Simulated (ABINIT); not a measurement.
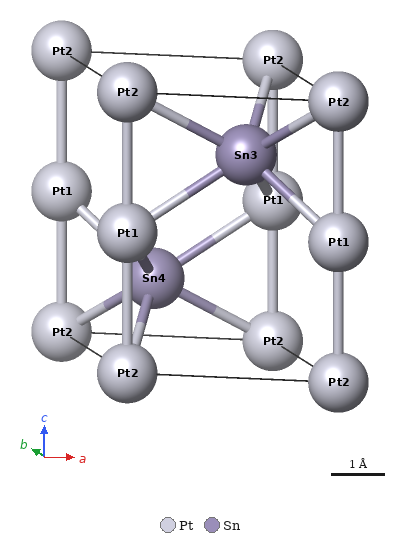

**Figure 1.** The structure (ball-and-stick view of the cell of the calculation, seen slightly off an axis; atoms are numbered from 1 in the order of the input). An atom can appear more than once, as a periodic image. Near neighbours in the periodic cell (some may lie outside the picture): Pt has 2 Pt at 2.72 Å and 6 Sn at 2.73 Å; Sn has 6 Pt at 2.73 Å.

**Run report: SnPt, positron calculation (part 1 of 2)**

The run: positron calculation of SnPt (P6₃/mmc, 4 atoms in the cell). Method and program: Kohn-Sham DFT of a periodic cell, PBEsol, JTH PAW PBE v2.0, no spin polarisation (ABINIT 10.8.3).

The structure derives from an entry of the Crystallography Open Database.

### Input file
```
# Datasets
ndtset 2

# Pseudopotentials
pp_dirpath "./"
pseudos "Pt.GGA_PBE-JTH.xml, Sn.GGA_PBE-JTH.xml"

# Structure
acell 3*1.0 Angstrom
rprim
     4.1014000000     0.0000000000     0.0000000000
    -2.0507000000     3.5519165911     0.0000000000
     0.0000000000     0.0000000000     5.4405000000
ntypat 2
znucl 78 50
natom 4
typat 1 1 2 2
xred
            0.0            0.0            1/2
            0.0            0.0            0.0
            2/3            1/3            3/4
            1/3            2/3            1/4

# Plane-wave basis
ecut 435.382180 eV
pawecutdg 32.0

# Exchange and correlation
ixc -116133

# SCF cycle
nstep 80

# Output
iomode 3
prteig 0
prtebands 0
prtwf 0

# Dataset 1: electrons
kptopt1 1
ngkpt1 6 6 4
nshiftk1 1
shiftk1 0.0 0.0 0.0
nband1 29
occopt1 6
tsmear1 0.136 eV
tolvrs1 1.0e-10
prtden1 1

# Dataset 2: positron in the electrons' density
positron2 1
ixcpositron2 1
getden2 1
kptopt2 0
nkpt2 1
kpt2 0.0 0.0 0.0
nband2 1
occopt2 2
occ2 1.0
posocc2 1.0
toldfe2 1.0e-7
nline2 10
nnsclo2 2
optforces2 0
optstress2 0
prtden2 0
```

Run on 1 thread of AMD EPYC (Zen 3), 32 GiB of memory available, shared host.

Launch command:
```bash
abinit run.abi > log 2>&1
```

### The program's output
```
.Version 10.8.3 of ABINIT
 DATASET    1 : space group P6_3/m m c (#194); Bravais hP (primitive hexag.)
================================================================================
 Values of the parameters that define the memory need for DATASET  1.
     intxc =       0    ionmov =       0      iscf =      17    lmnmax =      18
     lnmax =       6     mgfft =      40  mpssoang =       3    mqgrid =    3001
     natom =       4  nloc_mem =       2    nspden =       1   nspinor =       1
    nsppol =       1      nsym =      24    n1xccc =       1    ntypat =       2
    occopt =       6   xclevel =       2
       mpw =        1650          nfft =       36000          nkpt =          21
 PAW method is used; the additional fine FFT grid is defined by:
   mgfftf=        54    nfftf =     86400
================================================================================
================================================================================

 DATASET    2 : space group P6_3/m m c (#194); Bravais hP (primitive hexag.)
================================================================================
 Values of the parameters that define the memory need for DATASET  2.
     intxc =       0    ionmov =       0      iscf =      17    lmnmax =      18
     lnmax =       6     mgfft =      40  mpssoang =       3    mqgrid =    3001
     natom =       4  nloc_mem =       2    nspden =       1   nspinor =       1
    nsppol =       1      nsym =      24    n1xccc =       1    ntypat =       2
    occopt =       2   xclevel =       2
       mpw =         817          nfft =       36000          nkpt =           1
 PAW method is used; the additional fine FFT grid is defined by:
   mgfftf=        54    nfftf =     86400
================================================================================
================================================================================

--------------------------------------------------------------------------------
------------- Echo of variables that govern the present computation ------------
--------------------------------------------------------------------------------
 -outvars: echo values of preprocessed input variables --------
            acell      1.8897261259E+00  1.8897261259E+00  1.8897261259E+00 Bohr
              amu      1.95080000E+02  1.18710000E+02
             ecut      1.60000000E+01 Hartree
           getden1          0
           getden2          1
              ixc     -116133
           jdtset        1    2
           kptopt1          1
           kptopt2          0
         kptrlatt        6    0    0      0    6    0      0    0    4
          kptrlen1     4.11242200E+01
          kptrlen2     3.00000000E+01
            natom           4
            nband1         29
            nband2          1
           ndtset           2
            ngfft          30      30      40
          ngfftdg          40      40      54
             nkpt1         21
             nkpt2          1
            nline1          4
            nline2         10
           nnsclo1          0
           nnsclo2          2
            nstep          80
             nsym          24
           ntypat           2
           occopt1          6
           occopt2          2
        optforces1          2
        optforces2          0
        optstress1          1
        optstress2          0
        pawecutdg      3.20000000E+01 Hartree
         positron1          0
         positron2          1
           prtden1          1
           prtden2          0
        prtebands           0
           prteig           0
            prtwf           0
            rprim      4.1014000000E+00  0.0000000000E+00  0.0000000000E+00
                      -2.0507000000E+00  3.5519165911E+00  0.0000000000E+00
                       0.0000000000E+00  0.0000000000E+00  5.4405000000E+00
           shiftk1     0.00000000E+00  0.00000000E+00  0.00000000E+00
           shiftk2     5.00000000E-01  5.00000000E-01  5.00000000E-01
          spgroup         194
           toldfe1     0.00000000E+00 Hartree
           toldfe2     1.00000000E-07 Hartree
           tolvrs1     1.00000000E-10
           tolvrs2     0.00000000E+00
           tsmear1     4.99790782E-03 Hartree
           tsmear2     1.00000000E-02 Hartree
            typat      1  1  2  2
           useylm           1
           xangst      0.0000000000E+00  0.0000000000E+00  2.7202500000E+00
                       0.0000000000E+00  0.0000000000E+00  0.0000000000E+00
                       2.0507000000E+00  1.1839721970E+00  4.0803750000E+00
                       3.0845021664E-16  2.3679443941E+00  1.3601250000E+00
            xcart      0.0000000000E+00  0.0000000000E+00  5.1405274940E+00
                       0.0000000000E+00  0.0000000000E+00  0.0000000000E+00
                       3.8752613664E+00  2.2373831931E+00  7.7107912410E+00
                       5.8288643293E-16  4.4747663862E+00  2.5702637470E+00
             xred      0.0000000000E+00  0.0000000000E+00  5.0000000000E-01
                       0.0000000000E+00  0.0000000000E+00  0.0000000000E+00
                       6.6666666667E-01  3.3333333333E-01  7.5000000000E-01
                       3.3333333333E-01  6.6666666667E-01  2.5000000000E-01
            znucl       78.00000   50.00000

================================================================================

 chkinp: Checking input parameters for consistency, jdtset=   1.

 chkinp: Checking input parameters for consistency, jdtset=   2.

================================================================================
== DATASET  1 ==================================================================

--- !DatasetInfo
iteration_state: {dtset: 1, }
dimensions: {natom: 4, nkpt: 21, mband: 29, nsppol: 1, nspinor: 1, nspden: 1, mpw: 1650, }
cutoff_energies: {ecut:  16.0, pawecutdg:  32.0, }
electrons: {nelect:   4.80000000E+01, charge:   0.00000000E+00, occopt:   6.00000000E+00, tsmear:   4.99790782E-03, }
meta: {optdriver: 0, ionmov: 0, optcell: 0, iscf: 17, paral_kgb: 0, }
...

 Real(R)+Recip(G) space primitive vectors, cartesian coordinates (Bohr,Bohr^-1):
 R(1)=  7.7505227  0.0000000  0.0000000  G(1)=  0.1290236  0.0744918  0.0000000
 R(2)= -3.8752614  6.7121496  0.0000000  G(2)=  0.0000000  0.1489836  0.0000000
 R(3)=  0.0000000  0.0000000 10.2810550  G(3)=  0.0000000  0.0000000  0.0972663
 Unit cell volume ucvol=  5.3484791E+02 bohr^3
 Angles (23,13,12)=  9.00000000E+01  9.00000000E+01  1.20000000E+02 degrees

 Coarse grid specifications (used for wave-functions):

 getcut: wavevector=  0.0000  0.0000  0.0000  ngfft=  30  30  40
         ecut(hartree)=     16.000   => boxcut(ratio)=   2.15123

 Fine grid specifications (used for densities):

 getcut: wavevector=  0.0000  0.0000  0.0000  ngfft=  40  40  54
         ecut(hartree)=     32.000   => boxcut(ratio)=   2.02670

--- Pseudopotential description ------------------------------------------------
- pspini: atom type   1  psp file is ./Pt.GGA_PBE-JTH.xml
 Pseudopotential format is: paw10
 basis_size (lnmax)=  6 (lmn_size= 18), orbitals=   0   0   1   1   2   2
 Spheres core radius: rc_sph= 2.51621648
 Shapefunction is SIN type: shapef(r)=[sin(pi*r/rshp)/(pi*r/rshp)]**2
 Radius for shape functions =  2.25451594
 Compensation charge density is not taken into account in XC energy/potential

- pspini: atom type   2  psp file is ./Sn.GGA_PBE-JTH.xml
 Pseudopotential format is: paw10
 basis_size (lnmax)=  6 (lmn_size= 18), orbitals=   0   0   1   1   2   2
 Spheres core radius: rc_sph= 2.51086398
 Shapefunction is BESSEL type: shapef(r,l)=aa(1,l)*jl(q(1,l)*r)+aa(2,l)*jl(q(2,l)*r)
 Radius for shape functions =  1.40702157
 Compensation charge density is not taken into account in XC energy/potential

   5.53094400E+03                                ecore*ucvol(ha*bohr**3)
--------------------------------------------------------------------------------

================================================================================

--- !BeginCycle
iteration_state: {dtset: 1, }
solver: {iscf: 17, nstep: 80, nline: 4, wfoptalg: 10, }
tolerances: {tolvrs: 1.00E-10, }
...

     iter   Etot(hartree)      deltaE(h)  residm     nres2
 ETOT  1  -193.30961863058    -1.933E+02 1.756E-01 1.634E+01
 ETOT  2  -193.74734574392    -4.377E-01 3.392E-02 1.013E+01
 ETOT  3  -193.64117934668     1.062E-01 1.212E-02 1.152E+00
 ETOT  4  -193.64798753510    -6.808E-03 8.859E-03 2.636E-01
 ETOT  5  -193.64853389488    -5.464E-04 7.851E-03 8.117E-02
 ETOT  6  -193.64842926082     1.046E-04 4.249E-03 1.129E-02
 ETOT  7  -193.64857852976    -1.493E-04 3.110E-03 4.394E-03
 ETOT  8  -193.64858758262    -9.053E-06 1.282E-03 1.251E-04
 ETOT  9  -193.64860292104    -1.534E-05 8.332E-04 3.188E-04
 ETOT 10  -193.64860376653    -8.455E-07 4.762E-04 2.552E-04
 ETOT 11  -193.64860320041     5.661E-07 2.200E-04 1.138E-04
 ETOT 12  -193.64860293120     2.692E-07 2.670E-04 3.410E-05
 ETOT 13  -193.64860279396     1.372E-07 9.573E-05 5.635E-07
 ETOT 14  -193.64860284470    -5.074E-08 1.532E-04 1.203E-06
 ETOT 15  -193.64860285360    -8.906E-09 5.750E-05 3.215E-07
 ETOT 16  -193.64860285508    -1.481E-09 8.918E-05 5.601E-07
 ETOT 17  -193.64860285583    -7.490E-10 3.550E-05 4.148E-08
 ETOT 18  -193.64860285686    -1.027E-09 5.401E-05 1.979E-08
 ETOT 19  -193.64860285644     4.175E-10 2.262E-05 1.426E-09
 ETOT 20  -193.64860285647    -2.791E-11 3.390E-05 1.466E-09
 ETOT 21  -193.64860285647    -2.558E-12 1.494E-05 1.280E-09
 ETOT 22  -193.64860285657    -9.913E-11 2.174E-05 8.993E-11

 At SCF step   22       nres2   =  8.99E-11 < tolvrs=  1.00E-10 =>converged.

 Cartesian components of stress tensor (hartree/bohr^3)
  sigma(1 1)= -3.98402300E-05  sigma(3 2)=  0.00000000E+00
  sigma(2 2)= -3.98402302E-05  sigma(3 1)=  0.00000000E+00
  sigma(3 3)= -2.12462173E-05  sigma(2 1)=  0.00000000E+00

--- !ResultsGS
iteration_state: {dtset: 1, }
comment   : Summary of ground state results
lattice_vectors:
- [  7.7505227,   0.0000000,   0.0000000, ]
- [ -3.8752614,   6.7121496,   0.0000000, ]
- [  0.0000000,   0.0000000,  10.2810550, ]
lattice_lengths: [   7.75052,    7.75052,   10.28105, ]
lattice_angles: [ 90.000,  90.000, 120.000, ] # degrees, (23, 13, 12)
lattice_volume:   5.3484791E+02
convergence: {deltae: -9.913E-11, res2:  8.993E-11, residm:  2.174E-05, diffor: null, }
etotal    :  -1.93648603E+02
entropy   :   0.00000000E+00
fermie    :   2.91831195E-01
cartesian_stress_tensor: # hartree/bohr^3
- [ -3.98402300E-05,   0.00000000E+00,   0.00000000E+00, ]
- [  0.00000000E+00,  -3.98402302E-05,   0.00000000E+00, ]
- [  0.00000000E+00,   0.00000000E+00,  -2.12462173E-05, ]
pressure_GPa:   9.8979E-01
xred      :
- [  0.0000E+00,   0.0000E+00,   5.0000E-01, Pt]
- [  0.0000E+00,   0.0000E+00,   0.0000E+00, Pt]
- [  6.6667E-01,   3.3333E-01,   7.5000E-01, Sn]
- [  3.3333E-01,   6.6667E-01,   2.5000E-01, Sn]
cartesian_forces: # hartree/bohr
- [ -1.73707330E-29,  -1.00289974E-29,  -0.00000000E+00, ]
- [ -1.73707330E-29,  -1.00289974E-29,  -0.00000000E+00, ]
- [  1.21595131E-28,  -1.00289974E-29,  -0.00000000E+00, ]
- [ -8.68536651E-29,   3.00869922E-29,  -0.00000000E+00, ]
force_length_stats: {min:   2.00579948E-29, max:   1.22008019E-28, mean:   6.35103220E-29, }
...

 Integrated electronic density in atomic spheres:
 ------------------------------------------------
 Atom  Sphere_radius  Integrated_density
    1        2.51622          8.70662028
    2        2.51622          8.70662028
    3        2.51086         12.00667075
    4        2.51086         12.00667075

================================================================================

 ----iterations are completed or convergence reached----

 Mean square residual over all n,k,spin=   10.375E-08; max=  21.736E-06
 reduced coordinates (array xred) for    4 atoms
       0.000000000000      0.000000000000      0.500000000000
       0.000000000000      0.000000000000      0.000000000000
       0.666666666667      0.333333333333      0.750000000000
       0.333333333333      0.666666666667      0.250000000000
 rms dE/dt=  4.1131E-28; max dE/dt=  5.3853E-28; dE/dt below (all hartree)
    1       0.000000000000      0.000000000000      0.000000000000
    2       0.000000000000      0.000000000000      0.000000000000
    3      -0.000000000000      0.000000000000      0.000000000000
    4       0.000000000000     -0.000000000000      0.000000000000

 cartesian coordinates (angstrom) at end:
    1      0.00000000000000     0.00000000000000     2.72025000000000
    2      0.00000000000000     0.00000000000000     0.00000000000000
    3      2.05070000000000     1.18397219703333     4.08037500000000
    4      0.00000000000000     2.36794439406667     1.36012500000000
```
